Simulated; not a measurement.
# Lattice dynamics of SiC (Moissanite 3C, F-43m), part 2 of 2

Wanted: phonon frequencies of SiC (Moissanite 3C, F-43m) and what follows from them.

DFT LDA, scalar-relativistic, plane waves, PAW; PAW set soft_1.

So far. Step 3 (Relaxing to small forces for the phonons): The forces vanish by symmetry and the pressure is 0.000 GPa, within the tolerances set. The cell now holds 10.14 Å³/atom. Step 4 (Modes at Γ): Before it was imposed, the acoustic sum rule was missed by 1.4e-4 eV/Å² and the charge sum rule by 6.7e-4 e. Small misses are needed for a sound result but don't prove that mesh and cutoff are converged. The lowest optical mode is real, 798 cm⁻¹. The relaxed cell has a = 4.329 Å (conventional setting).

## Step 5: The dispersion

Stability and thermal properties need the whole zone. Linear response on a 4×4×4 q mesh gives force constants as far as a supercell of that size would, and the tensors from the zone-centre run are typed in so that the long-range dipole term is interpolated apart.

The input, input.yaml:

```yaml
crystal:
  lattice:
    - [0.0, 2.164534131, 2.164534131]
    - [2.164534131, 0.0, 2.164534131]
    - [2.164534131, 2.164534131, 0.0]
  atoms:
    - { symbol: Si, position: [0.0, 0.0, 0.0] }
    - { symbol: C, position: [0.25, 0.25, 0.25] }
kpoints:
  mp_grid: { grid: [12, 12, 12] }
hamiltonian:
  xc: lda
  pseudopotentials: { kind: paw, paw: { folder: soft_1 }, xc_functional: pbe }
scf:
  occupations: { method: fixed }
output:
  eigenvalues: true
phonons:
  method: dfpt
  qmesh: [4, 4, 4]
  temperatures: { t_max: 1000, t_step: 50 }
  qpath:
    path:
      - [[0.0, 0.0, 0.0], [-0.5, -0.5, 0.0], [-0.375, -0.375, 0.25]]
      - [[-0.375, 0.0, 0.375], [0.0, 0.0, 0.0], [0.0, 0.0, 0.5], [-0.5, -0.25, 0.25], [-0.5, -0.5, 0.0]]
    npoints: 10
  non_analytic_term:
    high_frequency_dielectric_tensor: [[6.9206, 0.0, 0.0], [0.0, 6.9206, 0.0], [0.0, 0.0, 6.9206]]
    born_effective_charges:
      - { species: Si, tensor: [[2.7312, 0.0, 0.0], [0.0, 2.7312, 0.0], [0.0, 0.0, 2.7312]] }
      - { species: C, tensor: [[-2.7312, 0.0, 0.0], [0.0, -2.7312, 0.0], [0.0, 0.0, -2.7312]] }
    source: "zone-centre run at this cell"
```

Launch:

```sh
dft run input.yaml --threads 8 --pin off --max-ram 16384MiB --backend cpu --events-out ev --progress --plain --runs-dir out
```

Run time: 23 s. Hardware: 8 threads of Intel Xeon at 2.60GHz (Ice Lake), shared host; peak memory 0.98 GiB.

This step gave:

```
sum-rule residual before enforcement                       : 1.43e-4 eV/Å²
lowest frequency on the path                               : 0 cm⁻¹
highest frequency on the path or at a solved wavevector    : 973.3 cm⁻¹
mean frequency                                             : 597.9 cm⁻¹
Debye temperature (second moment)                          : 1190 K
logarithmic mean frequency                                 : 544.8 cm⁻¹
lowest mode on the q mesh (acoustic modes at Γ apart)      : 196.1 cm⁻¹
zero-point energy per atom                                 : 111.2 meV
heat capacity at 300 K                                     : 13.42 J/(mol atoms K)
vibrational entropy at 300 K                               : 8.448 J/(mol atoms K)
edges of the widest gap between branches, on path and mesh : 635, 744.6 cm⁻¹
```

Frequencies (cm⁻¹) solved at each irreducible wavevector; negative means imaginary. Frequencies by wavevector, by row:

```
q in reciprocal lattice units  star  mode 1  mode 2  mode 3  mode 4  mode 5  mode 6
                        0 0 0     1       0       0       0   797.8   797.8   797.8
                     0 0 0.25     8   196.1   196.1   406.2   784.1   784.1   925.2
                     0 0 -0.5     4   259.5   259.5     616   772.2   772.2   839.5
                  0 0.25 0.25     6   275.3   275.3   402.2   782.4   782.4   928.7
                  0 0.25 -0.5    24   327.4   404.5   544.4   768.3     777   862.1
                 0 0.25 -0.25    12   287.7   398.3   489.2   765.1   788.3   879.9
                  0 -0.5 -0.5     3   364.9   364.9     635   767.3   767.3   829.6
              0.25 -0.5 -0.25     6   401.6   462.5   538.3   744.6   778.5   858.6
```

Interpolated from a 4×4×4 q mesh, with the LO-TO term (at Γ the limit along the path; where Γ stands inside the path, tables give the limit on arrival). The phonon branches at the labelled points (cm⁻¹):

```
    point  branch 1  branch 2  branch 3  branch 4  branch 5  branch 6
        Γ         0         0         0       798       798       973
        X       365       365       635       767       767       830
        U       352       446       569       760       762       860
jump to K       352       446       569       760       762       860
        Γ         0         0         0       798       798       973
        L       260       260       616       772       772       840
        W       402       462       538       745       778       859
        X       365       365       635       767       767       830
```

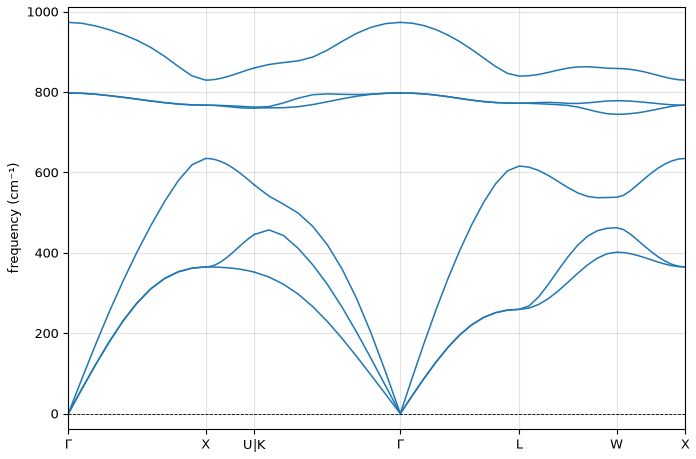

Phonon branches along the path.

The phonon density of states has structure finer than the step of the table below, so its rows give means over 50 cm⁻¹, whole bins alone (the curve runs from 5 to 975 cm⁻¹). Peaks (cm⁻¹: height): 365.0: 0.0138, 775.0: 0.0841, 865.0: 0.0308.

Tetrahedra on a 28×28×28 mesh, mean over bins of 10 cm-1. Interpolated from a 4×4×4 q mesh. Table of phonon density of states by wavenumber; means over each step:

```
wavenumber (cm⁻¹)  phonon density of states (1/cm⁻¹/cell)
               50                                  1.1e-4
              100                                  4.5e-4
              150                                 0.00109
              200                                 0.00231
              250                                 0.00572
              300                                 0.00935
              350                                  0.0122
              400                                 0.00807
              450                                 0.00544
              500                                 0.00376
              550                                 0.00889
              600                                 0.00255
              650                                  7.3e-5
              700                                       0
              750                                  0.0205
              800                                  0.0195
              850                                  0.0122
              900                                 0.00590
              950                                 0.00193
```

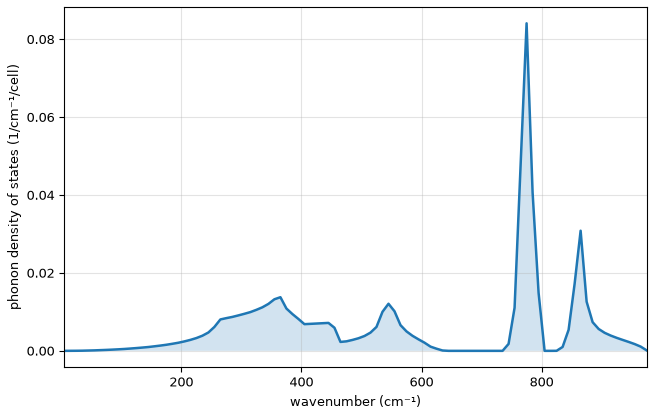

Phonon density of states, plotted against wavenumber.

The partial phonon density of states has structure finer than the step of the table below, so its rows give means over 50 cm⁻¹, whole bins alone (the curve runs from -10 to 1011 cm⁻¹). Peaks (cm⁻¹: height): C 773.1: 0.0547, 863.0: 0.0218; Si 355.9: 0.0113, 548.4: 0.0103, 773.1: 0.0123, 863.0: 0.00226.

Phonopy on the run's constants, 21x21x21 mesh, Gaussian sigma 7.3 cm-1. Interpolated from a 4×4×4 q mesh. Partial phonon density of states against wavenumber; means over each step; values in 1/cm⁻¹/cell:

```
wavenumber (cm⁻¹)        C       Si
               50   2.9e-5   7.1e-5
              100   1.3e-4   3.2e-4
              150   3.2e-4   8.2e-4
              200   6.3e-4  0.00171
              250  0.00143  0.00428
              300  0.00209  0.00727
              350  0.00219  0.00978
              400  0.00126  0.00691
              450   8.1e-4  0.00468
              500   6.0e-4  0.00327
              550   5.7e-4  0.00808
              600   1.0e-4  0.00253
              650   7.9e-7   1.0e-4
              700   1.3e-6        0
              750   0.0172  0.00336
              800   0.0153  0.00410
              850   0.0107  0.00105
              900  0.00514  0.00112
              950  0.00142   5.3e-4
```

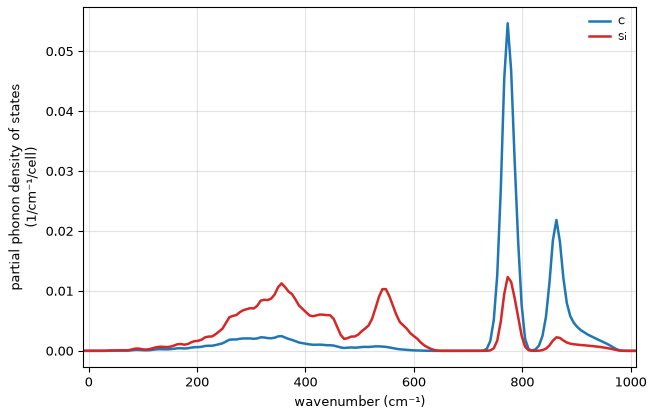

Partial phonon density of states, plotted against wavenumber.

Second derivatives of the energy by pair, one row for each kind of neighbour of each atom listed. Each entry sums the pair over the periodic images of the supercell that the q mesh stands for, and in a polar crystal it holds the long-range dipole part too. Force constants by pair, by row:

```
atom  neighbour  distance (Å)  third of the trace (eV/Å²)  along the pair's line (eV/Å²)
 Si1     itself             0                       25.99                              –
 Si1          C         1.875                      -5.415                         -10.43
 Si1         Si         3.061                     -0.2532                         -2.539
 Si1          C         3.589                     -0.0317                         0.5408
 Si1         Si         4.329                     -0.0498                        -0.3779
 Si1          C         4.717                      0.0669                         0.5006
 Si1         Si         5.302                     -0.1027                        -0.3233
 Si1          C         5.624                      0.0398                         0.1465
 Si1          C         5.624                      0.0224                         0.1373
  C2     itself             0                       25.05                              –
  C2         Si         1.875                      -5.415                         -10.43
  C2          C         3.061                     -0.2733                         -1.701
  C2         Si         3.589                     -0.0317                         0.5408
  C2          C         4.329                      0.0093                        -0.1894
  C2         Si         4.717                      0.0669                         0.5006
  C2          C         5.302                     -0.0252                        -0.1748
  C2         Si         5.624                      0.0398                         0.1465
  C2         Si         5.624                      0.0224                         0.1373
```

Harmonic thermodynamic functions per atom, from the density of states. Interpolated from a 4×4×4 q mesh. Thermodynamic functions, by row:

```
T (K)  F_vib (meV/atom)  S (J/mol-atom/K)  C_V (J/mol-atom/K)
    0             111.2                 0                   0
   50             111.2             0.074               0.257
  100               111             0.747                2.21
  200             108.7             4.086               8.187
  300             102.2             8.448               13.42
  400             91.15             12.84               16.99
  500             75.72             16.89               19.27
  600             56.28             20.55               20.75
  700             33.26             23.82               21.74
  800              7.01             26.77               22.42
  900            -22.14             29.44               22.91
 1000            -53.94             31.88               23.28
```

Harmonic mean-square displacement, third of the trace. Interpolated from a 4×4×4 q mesh. Mean square displacements, by row:

```
T (K)  Si1 U_eq (Å²)  C2 U_eq (Å²)
    0        0.00153       0.00223
  100        0.00162       0.00231
  300        0.00249       0.00299
  600        0.00434       0.00464
```

Symmetry leaves 8 wavevectors to solve. The lowest mode among them, the acoustic zeros apart, lies at q = (0, 0, 0.25) and is real, 196 cm⁻¹.

## Step 6: The same by displaced supercells

Finite displacements in a 2×2×2 supercell give force constants from forces alone. They are exact at the wavevectors that the supercell holds, where they check the linear-response result.

input.yaml: that of step 5 with these lines changed.

```diff
@@ -18,4 +18,4 @@
 phonons:
-  method: dfpt
-  qmesh: [4, 4, 4]
+  method: fd
+  supercell: [2, 2, 2]
   temperatures: { t_max: 1000, t_step: 50 }
```

Wall time 7.2 s (8 threads); peak memory 0.78 GiB.

Numbers from this step:

* atoms in the supercell: 16
* sum-rule residual before enforcement: 1.89e-4 eV/Å²

Interpolated from a 2×2×2 supercell, rough between the solved points, with the LO-TO term (at Γ the limit along the path; where Γ stands inside the path, tables give the limit on arrival). Phonon branches along the path, in cm⁻¹:

```
    point  branch 1  branch 2  branch 3  branch 4  branch 5  branch 6
        Γ         0         0         0       798       798       973
        X       365       365       635       767       767       830
        U       339       465       575       768       774       815
jump to K       339       465       575       768       774       815
        Γ         0         0         0       798       798       973
        L       260       260       616       772       772       840
        W       392       467       551       768       778       806
        X       365       365       635       767       767       830
```

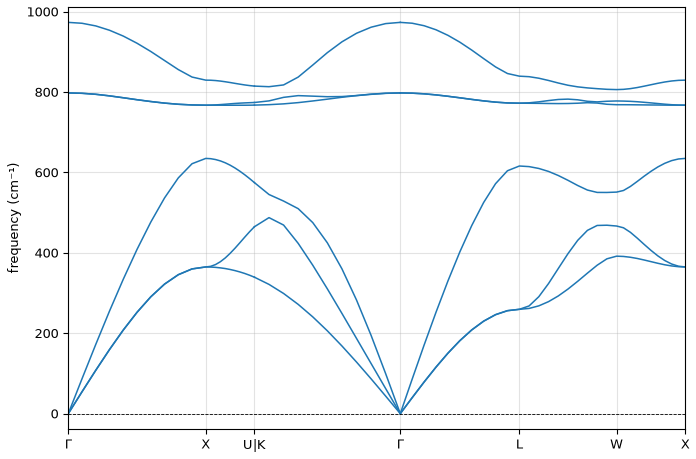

Phonon branches along the path.

The phonon density of states has structure finer than the step of the table below, so its rows give means over 50 cm⁻¹, whole bins alone (the curve runs from 5 to 975 cm⁻¹). Peaks (cm⁻¹: height): 565.0: 0.0118, 775.0: 0.0972, 815.0: 0.0206.

Tetrahedra on a 26×26×26 mesh, mean over bins of 10 cm-1. Interpolated from a 2×2×2 supercell, rough between the solved points. The phonon density of states by wavenumber; means over each step:

```
wavenumber (cm⁻¹)  phonon density of states (1/cm⁻¹/cell)
               50                                  1.5e-4
              100                                  6.1e-4
              150                                 0.00148
              200                                 0.00306
              250                                 0.00684
              300                                 0.00984
              350                                  0.0102
              400                                 0.00606
              450                                 0.00575
              500                                 0.00315
              550                                 0.00866
              600                                 0.00407
              650                                  9.6e-5
              700                                       0
              750                                  0.0137
              800                                  0.0325
              850                                 0.00829
              900                                 0.00381
              950                                 0.00176
```

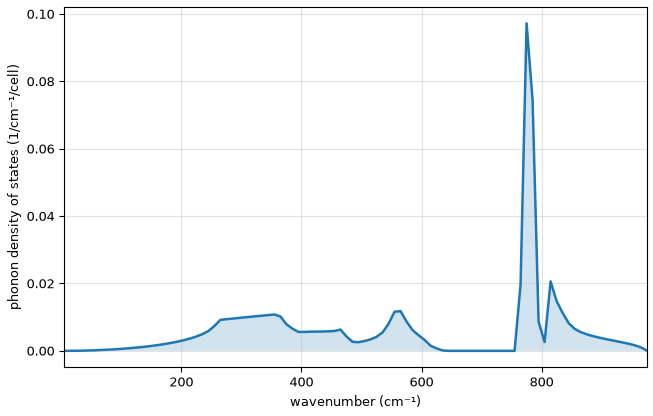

Phonon density of states against wavenumber.

At Γ the two methods differ by at most 0.0 cm⁻¹.

## Step 7: Summary of results

* space group after relaxation (within 0.01 Å): F-43m
* volume per atom: 10.1 Å³
* gap on the k-mesh: 1.30 eV
* highest optical mode at the zone centre (no LO-TO term): 798 cm⁻¹
* top of the zone-centre spectrum with the field: 973 cm⁻¹
* lowest optical zone-centre mode: 798 cm⁻¹
* mean high-frequency dielectric constant: 6.92
* mean static dielectric constant: 10.3
* largest Born charge (third of the trace): 2.73 e
* lowest mode on the q mesh (acoustic modes at Γ apart): 196 cm⁻¹
* highest frequency on the path or at a solved wavevector: 973 cm⁻¹
* zero-point energy per atom: 111 meV
* heat capacity at 300 K: 13.4 J/(mol atoms K)
* vibrational entropy at 300 K: 8.45 J/(mol atoms K)
* Debye temperature (second moment): 1190 K
* imaginary modes on the 4×4×4 q mesh: none

What this shows: The structure is a minimum as far as tested: no mode is imaginary at the 8 irreducible wavevectors of the 4×4×4 mesh, and the softest away from the acoustic zeros lies at 196 cm⁻¹. Without the field, the optical modes at Γ form one degenerate level at 798 cm⁻¹. The highest mode in this list at Γ, 797.8 cm⁻¹, is mostly motion of C (70 % of the kinetic energy). With the macroscopic field of the longitudinal modes the top of the zone-centre spectrum lies at 973 cm⁻¹, against 798 cm⁻¹ without it. Lattice motion raises the mean dielectric constant from 6.921 to 10.30. The strongest infrared line is at 798 cm⁻¹. On the path and the mesh, the widest gap between branches runs from 635 to 745 cm⁻¹. Finite displacements and linear response differ by 0.0 cm⁻¹ in the highest zone-centre mode. The program warns that the interpolation holds no quadrupole term, so branches close to Γ can be off in this crystal. The PAW files were made for PBE and serve the other functionals too. These are harmonic frequencies at zero temperature: anharmonic shifts, linewidths and thermal expansion are left out.

Comparison with the measured values:

| quantity | measured | LDA, PAW; PAW set soft_1 |
| --- | --- | --- |
| lattice constant a (Å) | 4.357 | 4.329 (-0.6 %) |
| band gap (least gap) (eV) | 2.4 | 1.30 (-1.10 eV) |
| ε∞ (mean of the tensor) | 6.49 | 6.92 (+6.6 %) |
| Raman mode, TO, upper component of the … (cm⁻¹) | 794.3 | 798 (+0.4 %) |
| infrared mode, TO at Gamma (cm⁻¹) | 797.5 | 798 (+0.0 %) |

Measured values from arxiv:1210.3244 (2012), pmc:7200658 (2020), arxiv:astro-ph/9903031 (1999), pmc:10585298 (2023) and arxiv:0803.1210 (2008).

Verdict: The lattice constant a is off by -0.6 %: good agreement. The band gap is off by -1.10 eV: a clear miss. Local and semilocal functionals usually give gaps below the measured ones. Zero-point and thermal motion shift the measured gap. The ε∞ is off by +6.6 %: good agreement. The Raman mode is off by +0.4 %: good agreement. The infrared mode matches within 0.05 %: good agreement. The grades are ours: good and fair within 0.7 and 1.5 % for the lattice constant a, 7 and 18 % for the ε∞, 3 and 7 % for the Raman mode and 3 and 7 % for the infrared mode. For lattice constants, Raman mode and infrared mode the calculation has a static lattice, without zero-point motion or thermal expansion (measured at up to 292 K).

[Logs are printed without paths, hosts, clocks, repeated set-up lines and the standing remarks that a program may print on its own settings, such as how far it seeks lower states.]

[Hosts, paths, dates, database ids (printed as entryN), source tags and the programs' standing remarks are cut or masked in the printed files.]
